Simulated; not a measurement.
# V_Th in ThSiO4 (I4_1/amd), charge −1

Aim: the structure, spin and electronic states of V_Th in ThSiO4 (I4_1/amd) with charge −1. The model is a cell of 96 host atoms with 1 Th taken out.

Main program and level: unnamed code; plane-wave PAW DFT, PBEsol; relaxation and single points of a defect supercell at fixed charge in a uniform background.

**1. Starting point**

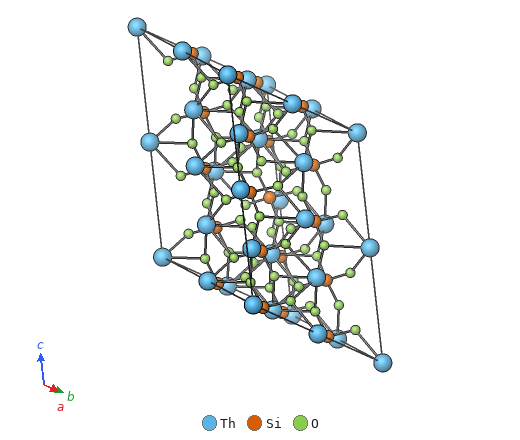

The cell as given, slightly off an axis (thorium blue, silicon orange, oxygen green). Bonds to atoms that aren't drawn are left out. Some periodic images of atoms are drawn too.

The cell holds 95 atoms: 15 Th, 16 Si and 64 O. Cell: a = 11.891 Å, b = 11.891 Å, c = 11.891 Å, α = 106.3°, β = 106.3°, γ = 116.0°. It derives from ThSiO4 (space group I4_1/amd). Nearest the centre at fractional (0.750, 0.750, 0.500): O94 at 2.36 Å, O79 at 2.36 Å, O89 at 2.36 Å, O82 at 2.36 Å, O56 at 2.45 Å, O48 at 2.45 Å, O88 at 2.45 Å, O81 at 2.45 Å. The cell carries charge −1.

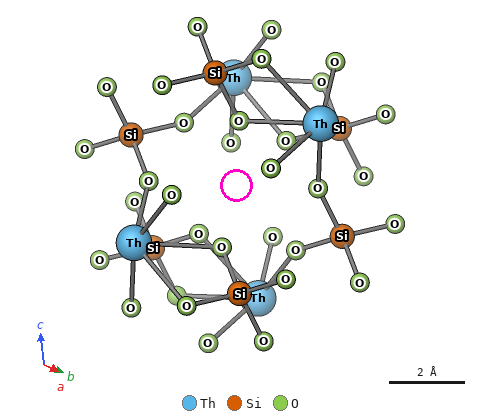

The atoms within 5 Å of the centre. A ring marks the centre wherever it is empty.

Screening for the image-charge correction: ε∞ = (3.70, 3.70, 3.93), ε0 = (13.49, 13.49, 12.00), from a response run on this crystal (DFPT, PBEsol) at that run's own cell.

The cell's shortest repeat is 11.9 Å.

The run is spin-polarised, with the moment locked to 1 μB.

**2. Relaxing the atoms, PBEsol**

Random displacements of about 0.05 Å break the site symmetry at the start, so that the relaxation can reach a distorted minimum if there is one. Forces are taken at the zone centre alone. The cell holds 1 electron more than the neutral one, with a uniform background that keeps it neutral on the whole. The electron count is odd, so at least one spin is unpaired; this run locks the moment at 1 μB.

File qm1_M1.relax/input.yaml:

```yaml
crystal:
  lattice:
    - [-3.56516472, 3.56516472, 3.15100378]
    - [3.56516472, -3.56516472, 3.15100378]
    - [3.56516472, 3.56516472, -3.15100378]
  atoms:
    - { symbol: Th, position: [0.5, 0.5, 0.0] }
    - { symbol: Th, position: [0.25, 0.75, 0.5] }
    - { symbol: Si, position: [0.0, 0.0, 0.0] }
    - { symbol: Si, position: [0.75, 0.25, 0.5] }
    - { symbol: O, position: [0.166937, 0.344175, 0.177237] }
    - { symbol: O, position: [0.7397, 0.416937, 0.322763] }
    - { symbol: O, position: [0.094175, 0.416937, 0.677237] }
    - { symbol: O, position: [0.166937, 0.9897, 0.822763] }
    - { symbol: O, position: [0.655825, 0.833063, 0.822763] }
    - { symbol: O, position: [0.583063, 0.2603, 0.677237] }
    - { symbol: O, position: [0.583063, 0.905825, 0.322763] }
    - { symbol: O, position: [0.0103, 0.833063, 0.177237] }
  supercell: [2, 2, 2]
  defects: [{ vacancy: 84 }]
total_charge: -1
basis:
  ecutwfc: 420
  xc_grid: 2
hamiltonian:
  xc: pbesol
  pseudopotentials: { kind: paw, paw: { folder: soft_1 }, xc_functional: pbe }
kpoints:
  mp_grid: { grid: [1, 1, 1] }
magnetization:
  spin_polarized: true
  initial_magnetization: 1
  spin_locking: { lock_magnetization: hard }
scf:
  occupations: { method: fixed }
  max_iter: 60
output:
  forces: true
  charged_corrections:
    epsilon: [3.7, 3.7, 3.93]
    static_epsilon: [13.49, 13.49, 12.0]
    defect_position: [0.75, 0.75, 0.5]
relax:
  f_tol: 0.02
  max_steps: 60
  random_displacement: { amplitude: 0.05, seed: 3246 }
checkpoint:
  write: "../qm1_M1.relax.run"
  compress: false
  write_wavefunctions: true
  write_every: 100000
```

On the command line:

```console
$ dft run input.yaml --threads 4 --pin off --max-ram 17899MiB --backend cpu --events-out ev --progress --plain --runs-dir out
```

Numbers of over 12 decimals in the logs are rounded to 6 here.

Log:

```text
[... repeated set-up lines and file paths are left out, and long positions are rounded to six places ...]
Engine: dft, aarch64-unknown-linux-gnu
Pseudopotentials: kind: paw
Pseudopotential: Th, paw, valence charge 12, recommended cutoff 420 eV (normal), soft_1/Th.paw
Pseudopotential: Si, paw, valence charge 4, recommended cutoff 420 eV (normal), soft_1/Si.paw
Pseudopotential: O, paw, valence charge 6, recommended cutoff 420 eV (normal), soft_1/O.paw
Functional definition: PBEsol
  exchange = pbesol_x
  correlation = pbesol_c
Crystal: 95 atoms, lattice volume = 1281.617 Å³
Basis set: ecut = 420 eV, 25017 PW (Γ), exchange–correlation on 160×160×160 points (8 copies of the dense FFT grid, shifted against one another)
Bands: 410, of which v1, the nominal top of the filled ones, is band 315 counted from 1 (314 counted from 0)
Symmetry: 1 space group operations
k-points: 1
Non-local potential: Th, projectors of the file, l = 0: 3, l = 1: 2, l = 2: 2, l = 3: 3
Non-local potential: Si, projectors of the file, l = 0: 2, l = 1: 2, l = 2: 1
Non-local potential: O, projectors of the file, l = 0: 2, l = 1: 2, l = 2: 1
PAW form: soft (Blöchl's): semilocal exchange-correlation on the pseudo side does not see the compensation charge
PAW frozen core: Th, regenerated for the run's functional, and the local potential with it (the file was generated under x = pbe(κ = 0.804, μ = 0.219515), c = pbe(β = 0.066725))
PAW frozen core: Si, regenerated for the run's functional, and the local potential with it (the file was generated under x = pbe(κ = 0.804, μ = 0.219515), c = pbe(β = 0.066725))
PAW frozen core: O, regenerated for the run's functional, and the local potential with it (the file was generated under x = pbe(κ = 0.804, μ = 0.219515), c = pbe(β = 0.066725))
PAW one-centre angular grid: Th, 590 points (default); XC on 64 Gauss nodes
PAW one-centre angular grid: Si, 110 points (default); XC on 64 Gauss nodes
PAW one-centre angular grid: O, 110 points (default); XC on 64 Gauss nodes
Initial density: superposition of atomic densities (chi_scale 0.1, normalization cell, long waves kept (reshape's long-wave potential 0.44 eV rms))
Starting moments: Σ|m| = 1 μB on 95 of 95 sites
Initial wavefunctions: pseudopotential atomic-orbital guess
Functional: x = pbesol(κ = 0.804, μ = 0.123457), c = pbesol(β = 0.046)
SCF iter   1: F=—  HF=-241924.064729 eV  |F-HF|=—  |Δ(HF+E_count)|=         —  Δρ=3.68e-2 (↑3.47e-2 ↓3.68e-2)  dr2=1.13e2  dr2_m=4.48e-1  M=1.000 μB ∫|m|=1.074 μB  β_m=0.30  ethr=3.10e-3  ⟨swp⟩=4.0  Hψ=2654  notcnv=0  defer=178
preconditioner: auto → Resta (q_TF=auto, 2.423 Å⁻¹)  ε∞=5.8  [insulator: Δε(μ)=0.038 eV  Ē_g=11.588 eV  n_scr=296 (ndim 8)  ℏωp=25.4 eV  f_vac=0.003  ε∞_Penn≈5.8]
spin=Collinear: Resta preconditioning applied to the charge; magnetization (m = ρ↑ − ρ↓) channel mixes plain (no charge-response kernel on spin).
SCF iter   2: F=—  HF=-241909.742768 eV  |F-HF|=—  |Δ(HF+E_count)|=    1.43e1  Δρ=2.64e-2 (↑2.57e-2 ↓2.64e-2)  dr2=5.52e1  dr2_m=1.49e-1  M=1.000 μB ∫|m|=1.087 μB  β_m=0.47  ethr=3.10e-3  ⟨swp⟩=3.0  Hψ=1345  notcnv=0  defer=185
SCF iter   3: F=—  HF=-241904.493838 eV  |F-HF|=—  |Δ(HF+E_count)|=    5.25e0  Δρ=3.30e-2 (↑2.40e-2 ↓3.30e-2)  dr2=6.05e1  dr2_m=6.64e-1  M=1.000 μB ∫|m|=1.168 μB  β_m=0.44  ethr=3.10e-3  ⟨swp⟩=4.0  Hψ=1406  notcnv=0  defer=182
SCF iter   4: F=—  HF=-241900.728402 eV  |F-HF|=—  |Δ(HF+E_count)|=    3.77e0  Δρ=2.82e-2 (↑2.07e-2 ↓2.82e-2)  dr2=4.70e1  dr2_m=5.82e-1  M=1.000 μB ∫|m|=1.136 μB  β_m=0.36  ethr=3.10e-3  ⟨swp⟩=3.5  Hψ=1365  notcnv=0  defer=184
SCF iter   5: F=—  HF=-241898.160775 eV  |F-HF|=—  |Δ(HF+E_count)|=    2.57e0  Δρ=1.76e-2 (↑1.44e-2 ↓1.76e-2)  dr2=1.76e1  dr2_m=1.57e-1  M=1.000 μB ∫|m|=1.114 μB  β_m=0.39  ethr=3.10e-3  ⟨swp⟩=2.0  Hψ=1148  notcnv=0  defer=183
SCF iter   6: F=—  HF=-241897.571365 eV  |F-HF|=—  |Δ(HF+E_count)|=   5.89e-1  Δρ=1.34e-2 (↑1.19e-2 ↓1.34e-2)  dr2=1.09e1  dr2_m=8.20e-2  M=1.000 μB ∫|m|=1.170 μB  β_m=0.39  ethr=2.79e-3  ⟨swp⟩=2.0  Hψ=1022  notcnv=0  defer=182
SCF iter   7: F=—  HF=-241897.778815 eV  |F-HF|=—  |Δ(HF+E_count)|=   2.07e-1  Δρ=1.59e-2 (↑1.37e-2 ↓1.59e-2)  dr2=1.41e1  dr2_m=2.01e-1  M=1.000 μB ∫|m|=1.266 μB  β_m=0.31  ethr=1.73e-3  ⟨swp⟩=2.0  Hψ=1026  notcnv=0  defer=182
SCF iter   8: F=—  HF=-241897.429124 eV  |F-HF|=—  |Δ(HF+E_count)|=   3.50e-1  Δρ=1.18e-2 (↑1.10e-2 ↓1.18e-2)  dr2=9.83e0  dr2_m=1.04e-1  M=1.000 μB ∫|m|=1.309 μB  β_m=0.25  ethr=1.73e-3  ⟨swp⟩=2.0  Hψ=664  notcnv=0  defer=180
SCF iter   9: F=—  HF=-241897.229367 eV  |F-HF|=—  |Δ(HF+E_count)|=   2.00e-1  Δρ=9.22e-3 (↑8.52e-3 ↓9.22e-3)  dr2=4.31e0  dr2_m=8.95e-2  M=1.000 μB ∫|m|=1.207 μB  β_m=0.38  ethr=1.56e-3  ⟨swp⟩=2.0  Hψ=842  notcnv=0  defer=180
SCF iter  10: F=—  HF=-241897.320081 eV  |F-HF|=—  |Δ(HF+E_count)|=   9.07e-2  Δρ=8.25e-3 (↑7.43e-3 ↓8.25e-3)  dr2=3.92e0  dr2_m=3.20e-2  M=1.000 μB ∫|m|=1.238 μB  β_m=0.35  ethr=6.85e-4  ⟨swp⟩=3.0  Hψ=681  notcnv=0  defer=186
SCF iter  11: F=—  HF=-241897.336655 eV  |F-HF|=—  |Δ(HF+E_count)|=   1.66e-2  Δρ=8.33e-3 (↑8.11e-3 ↓8.33e-3)  dr2=4.84e0  dr2_m=3.77e-2  M=1.000 μB ∫|m|=1.332 μB  β_m=0.29  ethr=6.23e-4  ⟨swp⟩=2.0  Hψ=665  notcnv=0  defer=183
SCF iter  12: F=—  HF=-241897.199727 eV  |F-HF|=—  |Δ(HF+E_count)|=   1.37e-1  Δρ=8.30e-3 (↑6.91e-3 ↓8.30e-3)  dr2=3.57e0  dr2_m=3.83e-2  M=1.000 μB ∫|m|=1.395 μB  β_m=0.28  ethr=6.23e-4  ⟨swp⟩=2.0  Hψ=843  notcnv=0  defer=182
SCF iter  13: F=—  HF=-241897.198109 eV  |F-HF|=—  |Δ(HF+E_count)|=   1.62e-3  Δρ=7.56e-3 (↑7.10e-3 ↓7.56e-3)  dr2=3.65e0  dr2_m=3.30e-2  M=1.000 μB ∫|m|=1.311 μB  β_m=0.47  ethr=5.67e-4  ⟨swp⟩=1.0  Hψ=641  notcnv=0  defer=180
SCF iter  14: F=—  HF=-241897.214149 eV  |F-HF|=—  |Δ(HF+E_count)|=   1.60e-2  Δρ=5.21e-3 (↑5.16e-3 ↓5.21e-3)  dr2=1.47e0  dr2_m=1.87e-2  M=1.000 μB ∫|m|=1.295 μB  β_m=0.37  ethr=5.67e-4  ⟨swp⟩=2.0  Hψ=657  notcnv=0  defer=180
SCF iter  15: F=—  HF=-241897.188146 eV  |F-HF|=—  |Δ(HF+E_count)|=   2.60e-2  Δρ=5.91e-3 (↑4.34e-3 ↓5.91e-3)  dr2=5.23e-1  dr2_m=1.91e-1  M=1.000 μB ∫|m|=2.372 μB  β_m=0.27  ethr=2.33e-4  ⟨swp⟩=2.0  Hψ=644  notcnv=0  defer=184
SCF iter  16: F=—  HF=-241897.203051 eV  |F-HF|=—  |Δ(HF+E_count)|=   1.49e-2  Δρ=5.67e-3 (↑4.60e-3 ↓5.67e-3)  dr2=4.64e-1  dr2_m=2.23e-1  M=1.000 μB ∫|m|=2.590 μB  β_m=0.34  ethr=8.31e-5  ⟨swp⟩=2.0  Hψ=741  notcnv=0  defer=186
SCF iter  17: F=—  HF=-241897.255502 eV  |F-HF|=—  |Δ(HF+E_count)|=   5.25e-2  Δρ=5.73e-3 (↑3.95e-3 ↓5.73e-3)  dr2=6.73e-1  dr2_m=1.53e-1  M=1.000 μB ∫|m|=2.588 μB  β_m=0.17  ethr=7.38e-5  ⟨swp⟩=2.5  Hψ=896  notcnv=0  defer=185
[...]
SCF iter   8: F=—  HF=-241900.325973 eV  |F-HF|=—  |Δ(HF+E_count)|=   2.52e-5  Δρ=1.98e-4 (↑4.38e-5 ↓1.98e-4)  dr2=7.92e-4  dr2_m=1.13e-4  M=1.000 μB ∫|m|=2.767 μB  β_m=0.34  ethr=4.79e-8  ⟨swp⟩=2.0  Hψ=1119  notcnv=0  defer=178
SCF iter   9: F=—  HF=-241900.325950 eV  |F-HF|=—  |Δ(HF+E_count)|=   2.29e-5  Δρ=7.02e-5 (↑1.15e-5 ↓7.02e-5)  dr2=8.73e-5  dr2_m=1.44e-5  M=1.000 μB ∫|m|=2.766 μB  β_m=0.36  ethr=4.79e-8  ⟨swp⟩=1.0  Hψ=642  notcnv=0  defer=178
SCF iter  10: F=—  HF=-241900.327914 eV  |F-HF|=—  |Δ(HF+E_count)|=   1.96e-3  Δρ=2.42e-5 (↑7.24e-6 ↓2.42e-5)  dr2=8.80e-6  dr2_m=1.76e-6  M=1.000 μB ∫|m|=2.766 μB  β_m=0.68  ethr=1.39e-8  ⟨swp⟩=1.0  Hψ=820  notcnv=0  defer=178
SCF iter  11: F=—  HF=-241900.327915 eV  |F-HF|=—  |Δ(HF+E_count)|=   8.09e-7  Δρ=3.49e-5 (↑5.53e-6 ↓3.49e-5)  dr2=2.45e-5  dr2_m=3.23e-6  M=1.000 μB ∫|m|=2.766 μB  β_m=0.45  ethr=1.40e-9  ⟨swp⟩=2.0  Hψ=838  notcnv=0  defer=178  recentre
SCF iter  12: F=—  HF=-241900.327914 eV  |F-HF|=—  |Δ(HF+E_count)|=   8.13e-7  Δρ=1.39e-5 (↑1.86e-6 ↓1.39e-5)  dr2=3.29e-6  dr2_m=5.48e-7  M=1.000 μB ∫|m|=2.766 μB  β_m=0.34  ethr=1.40e-9  ⟨swp⟩=2.0  Hψ=860  notcnv=0  defer=178
iter 13 did not close the SCF: its close was put off for a magnetic moment that had not settled (scf_convergence_deferred on its scf_iter line)
SCF iter  13: F=-241900.327914 eV  HF=-241900.327914 eV  |F-HF|=1.34e-8  |Δ(HF+E_count)|=   6.94e-8  Δρ=9.91e-7 (↑9.91e-7 ↓8.85e-7)  dr2=4.21e-8  dr2_m=2.46e-9  M=1.000 μB ∫|m|=2.766 μB  β_m=0.35  ethr=1.59e-11  ⟨swp⟩=3.0  Hψ=2449  notcnv=0
iter 14 did not close the SCF: its close was put off for a magnetic moment that had not settled (scf_convergence_deferred on its scf_iter line)
SCF iter  14: F=-241900.327914 eV  HF=-241900.327914 eV  |F-HF|=7.28e-9  |Δ(HF+E_count)|=   3.43e-9  Δρ=8.97e-7 (↑7.18e-7 ↓8.97e-7)  dr2=2.60e-8  dr2_m=3.15e-9  M=1.000 μB ∫|m|=2.766 μB  β_m=0.38  ethr=6.70e-12  ⟨swp⟩=2.0  Hψ=1783  notcnv=0
iter 15 did not close the SCF: its close was put off for a magnetic moment that had not settled (scf_convergence_deferred on its scf_iter line)
SCF iter  15: F=-241900.327914 eV  HF=-241900.327914 eV  |F-HF|=1.44e-8  |Δ(HF+E_count)|=   3.61e-9  Δρ=7.91e-7 (↑7.91e-7 ↓6.59e-7)  dr2=2.57e-8  dr2_m=2.04e-9  M=1.000 μB ∫|m|=2.766 μB  β_m=0.35  ethr=4.13e-12  ⟨swp⟩=1.5  Hψ=1875  notcnv=0
SCF iter  16: F=-241900.327914 eV  HF=-241900.327914 eV  |F-HF|=4.07e-9  |Δ(HF+E_count)|=   2.85e-9  Δρ=5.08e-7 (↑1.74e-7 ↓5.08e-7)  dr2=6.33e-9  dr2_m=7.41e-10  M=1.000 μB ∫|m|=2.766 μB  ethr=4.09e-12  ⟨swp⟩=2.0  Hψ=1776  notcnv=0
SCF 16 converged in 16 iterations: F = -241900.327914 eV  dr2 = 6.33e-9
relax step  16: F+E_penalty+E_count = -241900.32791363 eV  Δ(F+E_penalty+E_count) = -2.499e-4 eV  max|allowed force component| = 7.505e-3 eV/Å  Δτ_max = 0.0067 Å  (16 SCF iters, accepted)
NSCF: frozen V_eff on 1 k-points
the band table was solved once a step of the walk had ended and its energy, with any forces and stress, was formed, with the checks that follow a solve (3829 applications of the Hamiltonian). They found nothing against the state; [...]
SCF converged after 16 iterations
Stability checked in part: among states of this total moment the steps that led to this state did not find it unstable. No probe was made; neither looks for a lower state of another moment (fixed_total_moment; see scf.lower_state_search)
Magnetization: 1.0000 μB (315.0000 up, 314.0000 down)
Absolute magnetization: 2.7782 μB (∫|ρ↑−ρ↓|, with the PAW one-centre terms)
Spin contamination: 0.9001 ħ² per cell (⟨S²⟩ above its minimum at these occupations)
Per-site moments (μB) at R_I (Å): [(9.995614894718587e-5, 0.966803), (-0.0014856, 0.969354), (0.000113833, 0.675835), [... 92 left out ...]
Free energy (F): -241900.327914 eV
Harris-Foulkes:  -241900.327914 eV  (|F-HF|=4.07e-9)
Internal energy: -241900.327914 eV  (E = F + TS)
E sigma→0 (E₀):  -241900.327914 eV
Fermi energy:    7.142212 (↑ 7.076578, ↓ 7.156999) eV
--- Per-component energies (eV) ---
  E_band       = -1057.595592
  E_kinetic    = 14967.890490
  E_local      = -31550.925041  (includes V_loc(G=0)·N_el)
  E_nonlocal   = 5977.773304
  E_hartree    = 11209.594987
  E_xc         = -14383.947615
  E_vxc        = -9330.096836  (∫ρ·V_xc dr)
  E_paw        = -193115.082213  (= ΣΔE_a)
  E_vpaw       = -3541.478604  (= ΣTr[D̂ρ^β])
  E_aug_tail   = 0.050301  (compensation charges beyond the density's cutoff)
  E_ewald      = -35010.502126
  E_core_change = 4.819999  (= ΣΔE_core)
  E_smearing   = -0.000000  (= −TS)
  E_closure    = -0.000000  (closes the sum)
  E_deformation_potential = -16.934417  (in the stress; not in F)
  Σ components = -241900.327914   (vs F -241900.327914, Δ=0.00e0)
--- Forces (eV/Å), atoms counted from 1 ---
  atom   1  Th     0.00015241    -0.00022595    -0.00500555
  atom   2  Th    -0.00142771    -0.00283504    -0.00294137
  [... 12 atoms left out ...]
  atom  15  Si     0.00096295     0.00179724     0.00066842
  [... 32 atoms left out ...]
  atom  48  O     -0.00060985    -0.00015260     0.00085182
  [... 7 atoms left out ...]
  atom  56  O      0.00068345    -0.00009922    -0.00317860
  [... 22 atoms left out ...]
  atom  79  O     -0.00190503     0.00176351     0.00037320
  [... 1 atom left out ...]
  atom  81  O     -0.00012448    -0.00075820     0.00101353
  atom  82  O     -0.00058848     0.00029286    -0.00013569
  [... 3 atoms left out ...]
  atom  86  Si     0.00047044    -0.00095412     0.00389232
  [... 1 atom left out ...]
  atom  88  O     -0.00247884     0.00089150    -0.00333526
  atom  89  O      0.00141248    -0.00082794     0.00023372
  [... 4 atoms left out ...]
  atom  94  O      0.00031650    -0.00029046    -0.00045651
  [... 1 atom left out ...]
  max |Σ_I F_I| component: 2.55e-5 eV/Å
--- Charged-cell corrections in eV (Makov–Payne, q = -1.000 e, ε = [13.490, 13.490, 12.000]) ---
  F (periodic)     = -241900.327914  (uncorrected; the corrections below are reported, never added to it)
  E_corr1          = +0.147555  (monopole, q²α_M/2ε̄L, of the cell on which ε is isotropic)
  F Makov-Payne    = -241900.180358  (F + E_corr1; no measured alignment; for a localised charge, not one spread in a band: unchecked)
  no potential alignment in this run, which stands beside a crystal: run the host's input off dft write-host-input, and read the two finished runs by dft place-levels (neither reads a slab, a wire or a sheet, whose cell leaves a vacuum)
--- Band table (eV) ---
  k-point 0 ↑: bands = ["-29.5075", "-29.4923", "-29.4831", "-29.4701", [... 402 left out ...] "13.2543", "13.2688", "13.2800", "13.2927"]
  k-point 0 ↓: bands = ["-29.5062", "-29.4934", "-29.4773", "-29.4685", [... 402 left out ...] "13.2606", "13.2644", "13.2829", "13.2953"]
--- Relaxed structure (16 steps of the walk, 12 accepted, 0 SCFs on fresh bases) ---
  F+E_penalty+E_count = -241900.32791363 eV   max|allowed force component| = 7.505e-3 eV/Å
  atoms:
    - { symbol: Th, position: [0.250728, 0.249360, 0.000492] }
    - { symbol: Th, position: [0.123243, 0.372852, 0.249889] }
    [... 12 atoms left out ...]
    - { symbol: Si, position: [0.002254, 0.002004, 0.500038] }
    [... 32 atoms left out ...]
    - { symbol: O, position: [0.017400, 0.925764, 0.590860] }
    [... 7 atoms left out ...]
    - { symbol: O, position: [0.571966, 0.475563, 0.407272] }
    [... 22 atoms left out ...]
    - { symbol: O, position: [0.537171, 0.707965, 0.332399] }
    [... 1 atom left out ...]
    - { symbol: O, position: [0.835196, 0.926333, 0.409239] }
    - { symbol: O, position: [0.793458, 0.622612, 0.328736] }
    [... 3 atoms left out ...]
    - { symbol: Si, position: [0.500678, 0.500421, 0.500055] }
    [... 1 atom left out ...]
    - { symbol: O, position: [0.568551, 0.664480, 0.592831] }
    - { symbol: O, position: [0.875859, 0.704584, 0.667718] }
    [... 4 atoms left out ...]
    - { symbol: O, position: [0.794217, 0.964494, 0.671384] }
    [... 1 atom left out ...]
```

The job ended after 10 min (4 threads of Arm Neoverse V2, shared host; peak memory 3.1 GiB).

(Part 1 of 2 ends here.)

[Logs are printed without paths, hosts, clocks, repeated set-up lines and the standing remarks that a program may print on its own settings, such as how far it seeks lower states.]

[Hosts, paths, dates, database ids (printed as entryN), source tags and the programs' standing remarks are cut or masked in the printed files.]

[A defect's name tells the site on which it was built; relaxed atoms can leave that site.]

[For some hosts the program warned that the k-mesh of the response run may be too coarse for force constants and the static dielectric constant; such warnings are not shown here.]
